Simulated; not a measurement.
## Run report: Zn32CO31 (charge −1), single-point calculation (part 1 of 4)

The run: single-point calculation of Zn32CO31 (defect cell, 64 atoms in the cell, total charge −1). Method and program: DFT PBE, scalar-relativistic, plane waves, PAW, spin-polarised.

The structure derives from a Materials Project entry.

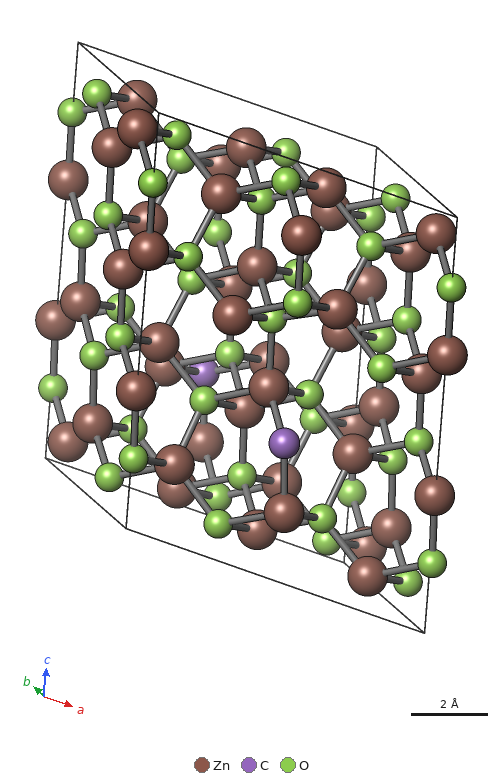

Figure 1. The input geometry (ball-and-stick view of the cell of the calculation, seen slightly off an axis). An atom can appear more than once, as a periodic image. Near neighbours in the periodic cell (some may lie outside the picture): Zn has 4 O at 1.92 to 2.03 Å; Zn has 1 C at 1.92 to 2.06 Å and 3 O at 1.94 to 2.04 Å; C has 4 Zn at 1.92 to 2.06 Å; O has 4 Zn at 1.92 to 2.04 Å.

### Input
```yaml
crystal:
  lattice:
    - [5.51757, 5.51757, -3.258779]
    - [-5.51757, 5.51757, 3.258779]
    - [5.51757, -5.51757, 9.776337]
  atoms:
    - { symbol: Zn, position: [0.1886399752, 0.1684698015, 0.1730192592] }
    - { symbol: Zn, position: [0.1786864643, 0.4205349739, 0.4211208293] }
    - { symbol: Zn, position: [0.6834583043, 0.6686615769, 0.1694436837] }
    - { symbol: Zn, position: [0.1807074386, 0.671269246, 0.6705266164] }
    - { symbol: Zn, position: [0.1841188544, 0.9198458576, 0.9206942303] }
    - { symbol: Zn, position: [0.6817951818, 0.9191883913, 0.4182253303], spin: 0.07 }
    - { symbol: Zn, position: [0.6814009073, 0.1732822543, 0.6695083478] }
    - { symbol: Zn, position: [0.6833241349, 0.4202464063, 0.9203257384] }
    - { symbol: Zn, position: [0.8119181294, 0.3247370004, 0.3292049574] }
    - { symbol: Zn, position: [0.8162211579, 0.5800587385, 0.5801504486] }
    - { symbol: Zn, position: [0.3186605628, 0.8299690023, 0.3297611134], spin: 0.07 }
    - { symbol: Zn, position: [0.8197977897, 0.8308102716, 0.8298078369] }
    - { symbol: Zn, position: [0.8220654685, 0.0785419256, 0.0791341351] }
    - { symbol: Zn, position: [0.3166291013, 0.0821954872, 0.5787918908] }
    - { symbol: Zn, position: [0.317460562, 0.3297006948, 0.8291560566] }
    - { symbol: Zn, position: [0.3193341833, 0.5794819785, 0.0793504469] }
    - { symbol: Zn, position: [0.5051911731, 0.9797192763, 0.1689629529], spin: 0.06 }
    - { symbol: Zn, position: [0.4961043452, 0.2380537206, 0.4243803549], spin: 0.06 }
    - { symbol: Zn, position: [0.0004216812, 0.4846827764, 0.1712027357] }
    - { symbol: Zn, position: [0.4990071755, 0.4949848833, 0.6723330611] }
    - { symbol: Zn, position: [0.5014341119, 0.7384994184, 0.9170350445] }
    - { symbol: Zn, position: [-0.0005001005, 0.734927762, 0.4208296102] }
    - { symbol: Zn, position: [-0.0001519962, 0.9883651069, 0.6707777678] }
    - { symbol: Zn, position: [0.0017094865, 0.2380332529, 0.9213292798] }
    - { symbol: Zn, position: [0.5009810728, 0.2600129215, 0.0793509019] }
    - { symbol: Zn, position: [0.4992063791, 0.5101183155, 0.3284644576] }
    - { symbol: Zn, position: [0.0023057818, 0.7601477109, 0.0799936479] }
    - { symbol: Zn, position: [0.4991030307, 0.7651993492, 0.580079424] }
    - { symbol: Zn, position: [0.5009173021, 0.013992691, 0.8289073262] }
    - { symbol: Zn, position: [0.0006016584, 0.0101980728, 0.3295226818] }
    - { symbol: Zn, position: [-0.0023898112, 0.2613044558, 0.5791001111] }
    - { symbol: Zn, position: [0.0002746086, 0.5113787556, 0.8297120496] }
    - { symbol: C, position: [0.499907162, 0.0199222092, 0.3274109523], spin: 0.66 }
    - { symbol: O, position: [0.4987207763, 0.2697429472, 0.5849402316] }
    - { symbol: O, position: [-0.0053960803, 0.5082280379, 0.3286012299] }
    - { symbol: O, position: [0.5007074059, 0.5113392971, 0.8296182784] }
    - { symbol: O, position: [0.5018341953, 0.7546368858, 0.0733469407] }
    - { symbol: O, position: [-0.0017364505, 0.7619716227, 0.5793871676] }
    - { symbol: O, position: [0.0024700263, 0.0122249825, 0.8298007255] }
    - { symbol: O, position: [0.0058283567, 0.2604223065, 0.0807108596] }
    - { symbol: O, position: [0.5010531578, 0.4866771398, 0.1706121196] }
    - { symbol: O, position: [0.500443064, 0.737432323, 0.4208502829], spin: 0.09 }
    - { symbol: O, position: [0.0029306417, 0.9866779239, 0.1713362987] }
    - { symbol: O, position: [0.499179388, 0.9907676385, 0.6699352305] }
    - { symbol: O, position: [0.5000764514, 0.2390185635, 0.9207360497] }
    - { symbol: O, position: [-0.002246511, 0.2358693915, 0.4202639489] }
    - { symbol: O, position: [-0.0012623449, 0.4880243075, 0.6705309445] }
    - { symbol: O, position: [0.001039186, 0.7380012021, 0.9209945939] }
    - { symbol: O, position: [0.6840936672, 0.1676160509, 0.1681516299] }
    - { symbol: O, position: [0.6804718985, 0.4219111929, 0.4222052747] }
    - { symbol: O, position: [0.1840738242, 0.6680417839, 0.1721683638] }
    - { symbol: O, position: [0.6821540953, 0.6748418755, 0.6708307548] }
    - { symbol: O, position: [0.6841724229, 0.9230102139, 0.9197623336] }
    - { symbol: O, position: [0.1820780738, 0.9174637246, 0.4211958514] }
    - { symbol: O, position: [0.1806596314, 0.1710244816, 0.6703919787] }
    - { symbol: O, position: [0.1828872958, 0.4206874313, 0.9207880386] }
    - { symbol: O, position: [0.3209231533, 0.0760581685, 0.0792545685] }
    - { symbol: O, position: [0.315959441, 0.3338849376, 0.3313332521] }
    - { symbol: O, position: [0.8201929314, 0.5771256542, 0.0794967892] }
    - { symbol: O, position: [0.3156101754, 0.5827110792, 0.5785533689] }
    - { symbol: O, position: [0.3182539013, 0.830706685, 0.828090533] }
    - { symbol: O, position: [0.818431989, 0.8263024079, 0.3292051517] }
    - { symbol: O, position: [0.8150664437, 0.0768594746, 0.5780285699] }
    - { symbol: O, position: [0.8185543437, 0.3280627795, 0.8294713699] }
magnetization:
  spin_polarized: true
total_charge: -1
basis:
  ecutwfc: 420
  fft_grid_basis: typed
kpoints:
  mp_grid: { grid: [2, 2, 2] }
hamiltonian:
  xc: pbe
  pseudopotentials: { kind: paw }
scf:
  occupations: { method: gaussian, width: 0.05 }
output:
  forces: true
  stress: false
  eigenvalues: true
  bader: true
  write_density: true
  volumetric_format: npy
  populations: true
```

Launch command:
```bash
dft run input.yaml --threads 8 --pin off --max-ram 16384MiB --backend cpu --events-out ev --progress --plain --runs-dir out
```

### Log
```
Engine: dft, aarch64-unknown-linux-gnu
Pseudopotentials: kind: paw
Pseudopotential: Zn, paw, valence charge 12, recommended cutoff 420 eV (normal), Zn.paw
Pseudopotential: C, paw, valence charge 4, recommended cutoff 420 eV (normal), C.paw
Pseudopotential: O, paw, valence charge 6, recommended cutoff 420 eV (normal), O.paw
Functional definition: PBE
  parameter kappa = 0.804
  parameter beta = 0.06672455060314922
  exchange = pbe_x(kappa = kappa, mu = beta*pi^2/3)
  correlation = pbe_c(beta = beta)
Crystal: 64 atoms, lattice volume = 793.671 Å³
Basis set: ecut = 420 eV, 15551 PW (Γ), exchange–correlation on 120×120×180 points (8 copies of the dense FFT grid, shifted against one another)
Bands: 353, of which v1, the nominal top of the filled ones, is band 288 counted from 1 (287 counted from 0)
Symmetry: 1 space group operations
Space group: P1 (ITA 1), of the structure as read, at distance tolerance 9.3e-5 Å
Magnetic group: BNS 1.1 (UNI 1), of the structure as read, at distance tolerance 9.3e-5 Å
k-points: 8
Non-local potential: Zn, projectors of the file, l = 0: 2, l = 1: 2, l = 2: 3, l = 3: 1
Non-local potential: C, projectors of the file, l = 0: 2, l = 1: 2, l = 2: 1
Non-local potential: O, projectors of the file, l = 0: 2, l = 1: 2, l = 2: 1
PAW form: soft (Blöchl's): semilocal exchange-correlation on the pseudo side does not see the compensation charge
PAW one-centre angular grid: Zn, 590 points (default); XC on 64 Gauss nodes
PAW one-centre angular grid: C, 110 points (default); XC on 64 Gauss nodes
PAW one-centre angular grid: O, 110 points (default); XC on 64 Gauss nodes
Initial density: superposition of atomic densities (chi_scale 0.1, normalization cell, long waves kept (reshape's long-wave potential 0.46 eV rms))
Starting moments: Σ|m| = 1.01 μB on 6 of 64 sites
Initial wavefunctions: pseudopotential atomic-orbital guess
Functional: x = pbe(κ = 0.804, μ = 0.2195149727645171), c = pbe(β = 0.06672455060314922)
```

The run behind this (64 atoms in its input) took 5.2 min of wall time on 8 threads of Arm Neoverse V1, with a peak memory of 10 GiB. The host was shared with other jobs. The program was a development build.
